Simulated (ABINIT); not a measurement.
# Li3OBr (Pm-3m): G0W0 with ABINIT, start to end, part 2 of 3

How does a plane-wave GW calculation on Li3OBr (Pm-3m) run from the first input to the gap?

ABINIT 10.8.3; LDA and many-body steps on it, plane waves. Known limits of the many-body steps: not at the basis limit; no spin-orbit coupling; coarse k mesh.

So far. Step 2 (Ground state): The gap is direct, at (0.500, 0.500, 0.000).

**3. Bands along the symmetry lines**

Level of this step: DFT, LDA, plane waves, norm-conserving pseudopotentials (ABINIT).

The cheap functional maps the bands first; the places of the edges decide which points the dearer methods must see.

The input, run.abi:

```
acell 3*1.0 Angstrom
rprim 
  3.948643000000 0.000000000000 0.000000000000
  0.000000000000 3.948643000000 0.000000000000
  0.000000000000 0.000000000000 3.948643000000
ntypat 3
znucl 3 35 8
natom 5
typat 1 1 1 2 3
xred 
  0.500000000000 0.000000000000 0.000000000000
  0.000000000000 0.000000000000 0.500000000000
  0.000000000000 0.500000000000 0.000000000000
  0.500000000000 0.500000000000 0.500000000000
  0.000000000000 0.000000000000 0.000000000000
pp_dirpath "pseudos"
pseudos "Li.upf, Br.upf, O.upf"
ecut 36
iscf -2
irdden 1
kptopt 0
nkpt 50
kpt 
  0.00000000 0.00000000 0.00000000
  0.00000000 0.06250000 0.00000000
  0.00000000 0.12500000 0.00000000
  0.00000000 0.18750000 0.00000000
  0.00000000 0.25000000 0.00000000
  0.00000000 0.31250000 0.00000000
  0.00000000 0.37500000 0.00000000
  0.00000000 0.43750000 0.00000000
  0.00000000 0.50000000 0.00000000
  0.06250000 0.50000000 0.00000000
  0.12500000 0.50000000 0.00000000
  0.18750000 0.50000000 0.00000000
  0.25000000 0.50000000 0.00000000
  0.31250000 0.50000000 0.00000000
  0.37500000 0.50000000 0.00000000
  0.43750000 0.50000000 0.00000000
  0.50000000 0.50000000 0.00000000
  0.43750000 0.43750000 0.00000000
  0.37500000 0.37500000 0.00000000
  0.31250000 0.31250000 0.00000000
  0.25000000 0.25000000 0.00000000
  0.18750000 0.18750000 0.00000000
  0.12500000 0.12500000 0.00000000
  0.06250000 0.06250000 0.00000000
  0.00000000 0.00000000 0.00000000
  0.06250000 0.06250000 0.06250000
  0.12500000 0.12500000 0.12500000
  0.18750000 0.18750000 0.18750000
  0.25000000 0.25000000 0.25000000
  0.31250000 0.31250000 0.31250000
  0.37500000 0.37500000 0.37500000
  0.43750000 0.43750000 0.43750000
  0.50000000 0.50000000 0.50000000
  0.43750000 0.50000000 0.43750000
  0.37500000 0.50000000 0.37500000
  0.31250000 0.50000000 0.31250000
  0.25000000 0.50000000 0.25000000
  0.18750000 0.50000000 0.18750000
  0.12500000 0.50000000 0.12500000
  0.06250000 0.50000000 0.06250000
  0.00000000 0.50000000 0.00000000
  0.50000000 0.50000000 0.50000000
  0.50000000 0.50000000 0.43750000
  0.50000000 0.50000000 0.37500000
  0.50000000 0.50000000 0.31250000
  0.50000000 0.50000000 0.25000000
  0.50000000 0.50000000 0.18750000
  0.50000000 0.50000000 0.12500000
  0.50000000 0.50000000 0.06250000
  0.50000000 0.50000000 0.00000000
istwfk *1
nband 18
nbdbuf 2
tolwfr 1e-08
nstep 40
prtwf 0
prtvol 0
indata_prefix "in"
outdata_prefix "out"
tmpdata_prefix "tmp"
```

Run with:

```console
$ OMP_NUM_THREADS=1 mpirun -n 4 abinit run.abi > log
```

Numbers of over 12 decimals in the logs are rounded to 6 here.

What it wrote:

```text
.Version 10.8.3 of ABINIT. v10.8.2 released Aug 2026.

 Symmetries : space group Pm -3 m (#221); Bravais cP (primitive cubic)
[... echo of the input left out ...]
== DATASET  1 ==================================================================
-   mpi_nproc: 4, omp_nthreads: 1 (-1 if OMP is not activated)

--- !DatasetInfo
iteration_state: {dtset: 1, }
dimensions: {natom: 5, nkpt: 50, mband: 18, nsppol: 1, nspinor: 1, nspden: 1, mpw: 4337, }
cutoff_energies: {ecut:  36.0, pawecutdg:  -1.0, }
electrons: {nelect:   2.20000000E+01, charge:   0.00000000E+00, occopt:   1.00000000E+00, tsmear:   1.00000000E-02, }

 Real(R)+Recip(G) space primitive vectors, cartesian coordinates (Bohr,Bohr^-1):
 R(1)=  7.4618538  0.0000000  0.0000000  G(1)=  0.1340150  0.0000000  0.0000000
 R(2)=  0.0000000  7.4618538  0.0000000  G(2)=  0.0000000  0.1340150  0.0000000
 R(3)=  0.0000000  0.0000000  7.4618538  G(3)=  0.0000000  0.0000000  0.1340150
 Unit cell volume ucvol=  4.1547052E+02 bohr^3
 Angles (23,13,12)=  9.00000000E+01  9.00000000E+01  9.00000000E+01 degrees

 getcut: wavevector=  0.0000  0.0000  0.0000  ngfft=  45  45  45
         ecut(hartree)=     36.000   => boxcut(ratio)=   2.18318

--- Pseudopotential description ------------------------------------------------
- Li Generated using ONCVPSP code by D. R. Hamann
-  3.00000   3.00000  180309                  znucl, zion, pspdat
12 -1012 1 -1 1944                            pspcod,pspxc,lmax,lloc,mmax
     nproj     2     2     0
  pspatm : epsatm=    2.61415252
         --- l  ekb(1:nproj) -->
             0   -4.854561   -1.448487
             1   -2.179236   -0.444438
 pspatm: atomic psp has been read  and splines computed

- Br Generated using ONCVPSP code by D. R. Hamann
- 35.00000   7.00000  180309                  znucl, zion, pspdat
12 -1012 2 -1 1084                            pspcod,pspxc,lmax,lloc,mmax
     nproj     2     2     2
  pspatm : epsatm=   10.24179696
         --- l  ekb(1:nproj) -->
             0    8.567727    0.916355
[...]
pspatm: atomic psp has been read  and splines computed

- O Generated using ONCVPSP code by D. R. Hamann
-  8.00000   6.00000  201201                  znucl, zion, pspdat
12 -1012 2 -1 926                             pspcod,pspxc,lmax,lloc,mmax
     nproj     2     2     1
  pspatm : epsatm=    6.27558587
         --- l  ekb(1:nproj) -->
[...]
2   -1.033686
 pspatm: atomic psp has been read  and splines computed

--------------------------------------------------------------------------------

================================================================================
 prteigrs : about to open file out_EIG
 Non-SCF case, kpt    1 (  0.00000  0.00000  0.00000), residuals and eigenvalues=
  6.46E-09  1.46E-09  5.29E-09  2.39E-09  9.08E-09  1.72E-09  2.63E-09  8.86E-09
[...]
Non-SCF case, kpt   49 (  0.50000  0.50000  0.06250), residuals and eigenvalues=
[...]
Non-SCF case, kpt   50 (  0.50000  0.50000  0.00000), residuals and eigenvalues=
[...]
-8.1644E-02  3.0757E-03  3.0166E-02  6.9058E-02  6.9058E-02  2.2534E-01
  2.8778E-01  3.3088E-01  3.3088E-01  4.6314E-01  4.6314E-01  5.7642E-01

--- !ResultsGS
iteration_state: {dtset: 1, }
comment   : Summary of ground state results
lattice_vectors:
- [  7.4618538,   0.0000000,   0.0000000, ]
- [  0.0000000,   7.4618538,   0.0000000, ]
- [  0.0000000,   0.0000000,   7.4618538, ]
lattice_lengths: [   7.46185,    7.46185,    7.46185, ]
lattice_angles: [ 90.000,  90.000,  90.000, ] # degrees, (23, 13, 12)
lattice_volume:   4.1547052E+02
convergence: {deltae:  0.000E+00, res2:  0.000E+00, residm:  9.992E-09, diffor:  0.000E+00, }
etotal    :  -5.38859351E+01
entropy   :   0.00000000E+00
fermie    :   6.90579911E-02
cartesian_stress_tensor: null
pressure_GPa: null
xred      :
- [  5.0000E-01,   0.0000E+00,   0.0000E+00, Li]
- [  0.0000E+00,   0.0000E+00,   5.0000E-01, Li]
- [  0.0000E+00,   5.0000E-01,   0.0000E+00, Li]
- [  5.0000E-01,   5.0000E-01,   5.0000E-01, Br]
- [  0.0000E+00,   0.0000E+00,   0.0000E+00,  O]
cartesian_forces: null
force_length_stats: {min: null, max: null, mean: null, }

 Integrated electronic density in atomic spheres:
 ------------------------------------------------
 Atom  Sphere_radius  Integrated_density
[...]
================================================================================

 ----iterations are completed or convergence reached----

 Mean square residual over all n,k,spin=   43.459E-10; max=  99.923E-10
 reduced coordinates (array xred) for    5 atoms
[...]
0.500000000000      0.500000000000      0.500000000000
       0.000000000000      0.000000000000      0.000000000000

 cartesian coordinates (angstrom) at end:
    1      1.974322     0.000000     0.000000
    2      0.000000     0.000000     1.974322
    3      0.000000     1.974322     0.000000
    4      1.974322     1.974322     1.974322
    5      0.000000     0.000000     0.000000
 length scales=  1.889726125908  1.889726125908  1.889726125908 bohr
              =  1.000000000000  1.000000000000  1.000000000000 angstroms
 prteigrs : about to open file out_EIG
 Eigenvalues (hartree) for nkpt=  50  k points:
 kpt#   1, nband= 18, wtk=  1.00000, kpt=  0.0000  0.0000  0.0000 (reduced coord)
[...]
kpt#   2, nband= 18, wtk=  1.00000, kpt=  0.0000  0.0625  0.0000 (reduced coord)
[...]
kpt#   3, nband= 18, wtk=  1.00000, kpt=  0.0000  0.1250  0.0000 (reduced coord)
[...]
kpt#  49, nband= 18, wtk=  1.00000, kpt=  0.5000  0.5000  0.0625 (reduced coord)
[...]
0.46190    0.58066
 kpt#  50, nband= 18, wtk=  1.00000, kpt=  0.5000  0.5000  0.0000 (reduced coord)
  -1.49721   -1.49719   -1.49719   -0.46992   -0.46137   -0.08164   -0.08164    0.00308
   0.03017    0.06906    0.06906    0.22534    0.28778    0.33088    0.33088    0.46314
   0.46314    0.57642

== END DATASET(S) ==============================================================
================================================================================

 -outvars: echo values of variables after computation  --------
            nband          18
             nkpt          50
          spgroup         221
 [... the other variables as echoed above ...]

 Calculation completed.
```

Run time: 16 s. Hardware: 4 MPI ranks of Intel Xeon Platinum 8488C (Sapphire Rapids), shared host; peak memory 0.36 GiB.

Numbers from this step:

```
gap                        : 4.253 eV
k of the valence top       : 0.5, 0.5, 0
k of the conduction bottom : 0.5, 0.5, 0
least direct gap           : 4.253 eV
```

The gap is 4.253 eV, as in the run before at this level.

Electronic bands along the path, in eV, zero at the top of the highest filled band:

| point | band 8 | band 9 | band 10 | band 11 | band 12 | band 13 | band 14 | band 15 |
| --- | --- | --- | --- | --- | --- | --- | --- | --- |
| Γ | -2.96 | -0.41 | -0.41 | -0.41 | 4.46 | 6.13 | 6.13 | 11.42 |
| X | -2.10 | -1.27 | -1.27 | -1.13 | 5.62 | 6.04 | 8.17 | 8.17 |
| M | -1.80 | -1.06 | 0.00 | 0.00 | 4.25 | 5.95 | 7.12 | 7.12 |
| Γ | -2.96 | -0.41 | -0.41 | -0.41 | 4.46 | 6.13 | 6.13 | 11.42 |
| R | -3.69 | -0.92 | -0.92 | -0.92 | 8.03 | 8.03 | 8.03 | 9.23 |
| X | -2.10 | -1.27 | -1.27 | -1.13 | 5.62 | 6.04 | 8.17 | 8.17 |
| jump to R | -3.69 | -0.92 | -0.92 | -0.92 | 8.03 | 8.03 | 8.03 | 9.23 |
| M | -1.80 | -1.06 | 0.00 | 0.00 | 4.25 | 5.95 | 7.12 | 7.12 |

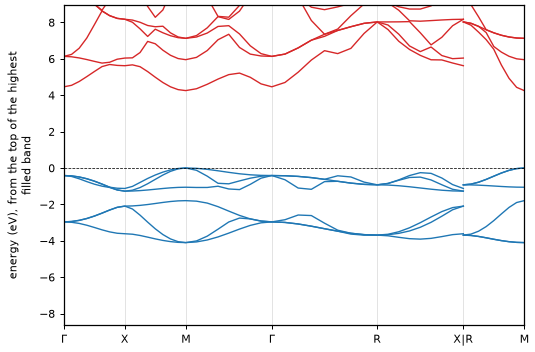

Electronic bands along the path; lines of filled and empty bands in two colours.

**4. Empty states on the mesh, 2×2×2 mesh, 40 bands**

The sums over transitions need many empty states on a uniform mesh; this step solves for them.

The input, run.abi:

```
acell 3*1.0 Angstrom
rprim 
  3.948643000000 0.000000000000 0.000000000000
  0.000000000000 3.948643000000 0.000000000000
  0.000000000000 0.000000000000 3.948643000000
ntypat 3
znucl 3 35 8
natom 5
typat 1 1 1 2 3
xred 
  0.500000000000 0.000000000000 0.000000000000
  0.000000000000 0.000000000000 0.500000000000
  0.000000000000 0.500000000000 0.000000000000
  0.500000000000 0.500000000000 0.500000000000
  0.000000000000 0.000000000000 0.000000000000
pp_dirpath "pseudos"
pseudos "Li.upf, Br.upf, O.upf"
ecut 36
ngkpt 2 2 2
nshiftk 1
shiftk 0 0 0
kptopt 1
chksymbreak 0
iscf -2
irdden 1
istwfk *1
nband 40
nbdbuf 4
tolwfr 1e-09
nstep 60
prtvol 0
indata_prefix "in"
outdata_prefix "out"
tmpdata_prefix "tmp"
```

What it wrote:

```text
.Version 10.8.3 of ABINIT. v10.8.2 released Aug 2026.

 Symmetries : space group Pm -3 m (#221); Bravais cP (primitive cubic)
[... echo of the input left out ...]
== DATASET  1 ==================================================================
-   mpi_nproc: 4, omp_nthreads: 1 (-1 if OMP is not activated)

--- !DatasetInfo
iteration_state: {dtset: 1, }
dimensions: {natom: 5, nkpt: 4, mband: 40, nsppol: 1, nspinor: 1, nspden: 1, mpw: 4337, }
cutoff_energies: {ecut:  36.0, pawecutdg:  -1.0, }
electrons: {nelect:   2.20000000E+01, charge:   0.00000000E+00, occopt:   1.00000000E+00, tsmear:   1.00000000E-02, }

 Real(R)+Recip(G) space primitive vectors, cartesian coordinates (Bohr,Bohr^-1):
 R(1)=  7.4618538  0.0000000  0.0000000  G(1)=  0.1340150  0.0000000  0.0000000
 R(2)=  0.0000000  7.4618538  0.0000000  G(2)=  0.0000000  0.1340150  0.0000000
 R(3)=  0.0000000  0.0000000  7.4618538  G(3)=  0.0000000  0.0000000  0.1340150
 Unit cell volume ucvol=  4.1547052E+02 bohr^3
 Angles (23,13,12)=  9.00000000E+01  9.00000000E+01  9.00000000E+01 degrees

 getcut: wavevector=  0.0000  0.0000  0.0000  ngfft=  45  45  45
         ecut(hartree)=     36.000   => boxcut(ratio)=   2.18318

--- Pseudopotential description ------------------------------------------------
- Li Generated using ONCVPSP code by D. R. Hamann
-  3.00000   3.00000  180309                  znucl, zion, pspdat
12 -1012 1 -1 1944                            pspcod,pspxc,lmax,lloc,mmax
     nproj     2     2     0
  pspatm : epsatm=    2.61415252
         --- l  ekb(1:nproj) -->
             0   -4.854561   -1.448487
             1   -2.179236   -0.444438
 pspatm: atomic psp has been read  and splines computed

- Br Generated using ONCVPSP code by D. R. Hamann
- 35.00000   7.00000  180309                  znucl, zion, pspdat
12 -1012 2 -1 1084                            pspcod,pspxc,lmax,lloc,mmax
     nproj     2     2     2
  pspatm : epsatm=   10.24179696
         --- l  ekb(1:nproj) -->
             0    8.567727    0.916355
[...]
pspatm: atomic psp has been read  and splines computed

- O Generated using ONCVPSP code by D. R. Hamann
-  8.00000   6.00000  201201                  znucl, zion, pspdat
12 -1012 2 -1 926                             pspcod,pspxc,lmax,lloc,mmax
     nproj     2     2     1
  pspatm : epsatm=    6.27558587
         --- l  ekb(1:nproj) -->
[...]
2   -1.033686
 pspatm: atomic psp has been read  and splines computed

--------------------------------------------------------------------------------

================================================================================
 prteigrs : about to open file out_EIG
 Non-SCF case, kpt    1 (  0.00000  0.00000  0.00000), residuals and eigenvalues=
  2.82E-10  1.98E-10  6.55E-10  2.98E-10  3.57E-10  7.05E-11  7.23E-11  7.25E-10
  6.49E-11  5.22E-10  8.17E-10  4.68E-10  6.91E-11  1.74E-10  1.14E-10  2.75E-10
  6.31E-10  4.10E-11  1.02E-10  4.19E-10  3.90E-11  4.53E-10  7.32E-10  1.07E-10
[...]
-1.4989E+00 -1.4964E+00 -1.4964E+00 -4.8496E-01 -4.4944E-01 -3.9808E-02
 -3.9808E-02 -3.9808E-02  5.3807E-02  5.3807E-02  5.3807E-02  2.3300E-01
  2.9443E-01  2.9443E-01  4.8856E-01  4.8856E-01  4.8856E-01  4.9867E-01
  4.9867E-01  4.9867E-01  5.0160E-01  5.0160E-01  5.0160E-01  8.0543E-01
  8.0543E-01  8.2348E-01  8.2348E-01  8.2348E-01  8.2771E-01  8.2771E-01
  8.2771E-01  8.7126E-01  9.1580E-01  1.0918E+00  1.0918E+00  1.1830E+00
  1.1830E+00  1.1830E+00  1.3510E+00  1.3528E+00
 prteigrs : prtvol=0 or 1, do not print more k-points.

--- !ResultsGS
iteration_state: {dtset: 1, }
comment   : Summary of ground state results
lattice_vectors:
- [  7.4618538,   0.0000000,   0.0000000, ]
- [  0.0000000,   7.4618538,   0.0000000, ]
- [  0.0000000,   0.0000000,   7.4618538, ]
lattice_lengths: [   7.46185,    7.46185,    7.46185, ]
lattice_angles: [ 90.000,  90.000,  90.000, ] # degrees, (23, 13, 12)
lattice_volume:   4.1547052E+02
convergence: {deltae:  0.000E+00, res2:  0.000E+00, residm:  9.817E-10, diffor:  0.000E+00, }
etotal    :  -5.38859351E+01
entropy   :   0.00000000E+00
fermie    :   6.90579911E-02
cartesian_stress_tensor: null
pressure_GPa: null
xred      :
- [  5.0000E-01,   0.0000E+00,   0.0000E+00, Li]
- [  0.0000E+00,   0.0000E+00,   5.0000E-01, Li]
- [  0.0000E+00,   5.0000E-01,   0.0000E+00, Li]
- [  5.0000E-01,   5.0000E-01,   5.0000E-01, Br]
- [  0.0000E+00,   0.0000E+00,   0.0000E+00,  O]
cartesian_forces: null
force_length_stats: {min: null, max: null, mean: null, }

 Integrated electronic density in atomic spheres:
 ------------------------------------------------
 Atom  Sphere_radius  Integrated_density
[...]
================================================================================

 ----iterations are completed or convergence reached----

 Mean square residual over all n,k,spin=   37.251E-11; max=  98.169E-11
 reduced coordinates (array xred) for    5 atoms
[...]
0.500000000000      0.500000000000      0.500000000000
       0.000000000000      0.000000000000      0.000000000000

 cartesian coordinates (angstrom) at end:
    1      1.974322     0.000000     0.000000
    2      0.000000     0.000000     1.974322
    3      0.000000     1.974322     0.000000
    4      1.974322     1.974322     1.974322
    5      0.000000     0.000000     0.000000
 length scales=  1.889726125908  1.889726125908  1.889726125908 bohr
              =  1.000000000000  1.000000000000  1.000000000000 angstroms
 prteigrs : about to open file out_EIG
 Eigenvalues (hartree) for nkpt=   4  k points:
 kpt#   1, nband= 40, wtk=  0.12500, kpt=  0.0000  0.0000  0.0000 (reduced coord)
[...]
0.80543    0.82348    0.82348    0.82348    0.82771    0.82771    0.82771    0.87126
   0.91580    1.09176    1.09176    1.18301    1.18301    1.18301    1.35099    1.35278
 prteigrs : prtvol=0 or 1, do not print more k-points.

== END DATASET(S) ==============================================================
================================================================================

 -outvars: echo values of variables after computation  --------
            nband          40
             nkpt           4
          spgroup         221
 [... the other variables as echoed above ...]

 Calculation completed.
```

It took 4.8 s on 4 MPI ranks; peak memory 0.3 GiB; 18 s of CPU time.

Numbers from this step:

```yaml
gap: 4.253 eV
k_of_the_valence_top: 0.5, 0.5, 0
k_of_the_conduction_bottom: 0.5, 0.5, 0
least_direct_gap: 4.253 eV
k_points_computed: 4
lowest_point_of_the_top_converged_band_above_the_valence_top: 26.25 eV
```

On this mesh the gap is 4.253 eV.

**5. Screening, 2×2×2 mesh, 36 bands, screening to 87.1 eV**

The RPA dielectric matrix is built and inverted for each q.

This step: RPA screening on LDA, plane waves, norm-conserving pseudopotentials.

Edit run.abi of step 4 so:

```diff
@@ -23,10 +23,11 @@
 chksymbreak 0
-iscf -2
-irdden 1
 istwfk *1
-nband 40
-nbdbuf 4
-tolwfr 1e-09
-nstep 60
-prtvol 0
+occopt 1
+irdwfk 1
+optdriver 3
+nband 36
+ecuteps 3.2
+inclvkb 2
+awtr 1
+symchi 1
 indata_prefix "in"
```

What it wrote:

```text
.Version 10.8.3 of ABINIT. v10.8.2 released Aug 2026.

 Symmetries : space group Pm -3 m (#221); Bravais cP (primitive cubic)
[... echo of the input left out ...]
== DATASET  1 ==================================================================
-   mpi_nproc: 4, omp_nthreads: 1 (-1 if OMP is not activated)

--- !DatasetInfo
iteration_state: {dtset: 1, }
dimensions: {natom: 5, nkpt: 4, mband: 36, nsppol: 1, nspinor: 1, nspden: 1, mpw: 4337, }
cutoff_energies: {ecut:  36.0, pawecutdg:  -1.0, }
electrons: {nelect:   2.20000000E+01, charge:   0.00000000E+00, occopt:   1.00000000E+00, tsmear:   1.00000000E-02, }

 SCREENING: Calculation of the susceptibility and dielectric matrices

 Based on a program developped by R.W. Godby, V. Olevano, G. Onida, and L. Reining.
 Incorporated in ABINIT by V. Olevano, G.-M. Rignanese, and M. Torrent.
.Using double precision arithmetic ; gwpc =  8

[... cell and pseudopotentials left out ...]
--------------------------------------------------------------------------------

 ==== K-mesh for the wavefunctions ====
 Number of points in the irreducible wedge :     4
[... list of points left out ...]
 Together with 48 symmetry operations and time-reversal symmetry
 yields     8 points in the full Brillouin Zone.

 ==== Q-mesh for the screening function ====
 Number of points in the irreducible wedge :     4
[... list of points left out ...]
 Together with 48 symmetry operations and time-reversal symmetry
 yields     8 points in the full Brillouin Zone.

 setmesh: FFT mesh size selected  =    27x   27x   27
          total number of points  =        19683

 vcoul_init : cutoff-mode = AUXILIARY_FUNCTION
 q-points for optical limit:   1
     1)      0.000010    0.000020    0.000030

- screening: taking advantage of time-reversal symmetry
- Maximum band index for partially occupied states nbvw = 11
- Remaining bands to be divided among processors   nbcw = 25
- Number of bands treated by each node ~6

 Number of electrons calculated from density =   22.0000; Expected =   22.0000
 average of density, n =  0.052952
 r_s =    1.6520
 omega_plasma =   22.1971 [eV]

 calculating chi0 at frequencies [eV] :
  1    0.000000E+00    0.000000E+00
  2    0.000000E+00    2.219713E+01

--------------------------------------------------------------------------------
  q-point number  1        q = ( 0.000000, 0.000000, 0.000000) [r.l.u.]
--------------------------------------------------------------------------------
[... chi0 elements left out ...]
 For q-point:  0.000010 0.000020 0.000030
  dielectric constant =   4.4851
  dielectric constant without local fields =   5.0098

  Average fulfillment of the sum rule on Im[epsilon] for q-point    1 :     35.73  [%]
[... wings left out ...]
  q-point number  2        q = ( 0.500000, 0.000000, 0.000000) [r.l.u.]
--------------------------------------------------------------------------------
[... chi0 elements left out ...]
  Average fulfillment of the sum rule on Im[epsilon] for q-point    2 :     49.11  [%]

 [... 2 further q-points ...]
```

It took 3.4 s on 4 MPI ranks; peak memory 0.53 GiB.

This step gave:

| Quantity | Value |
| --- | --- |
| ε∞ with local fields, on this mesh, along the program's q direction | 4.485 |
| the same without local fields | 5.010 |
| plasma frequency | 22.20 eV |
| plane waves in the screening matrix | 123 |

Local fields lower ε∞ by 10 %. On a Γ-centred mesh this coarse the value itself is usually too large, while a short band sum pulls it down.

(Continued in part 3 of 3.)

[Paths, hosts, dates, memory and timing lines, banners, echoed tables and standing remarks are left out of the program output.]

[Logs are printed without paths, hosts, clocks, repeated set-up lines and the standing remarks that a program may print on its own settings, such as how far it seeks lower states.]

[Runs of the session that timed out or met a known fault of the program may be left out.]

[Hosts, paths, dates, database ids (printed as entryN), source tags and the programs' standing remarks are cut or masked in the printed files.]

[G0W0 gaps are taken among the corrected bands and points alone; a level outside them can change the order at an edge.]

[Where the unnamed code stands beside ABINIT at settings called matched, ABINIT's density can come from a denser mesh and the files from another edition; pairs whose starting gaps differed by over 0.03 eV were left out, so agreement reads better than it is.]
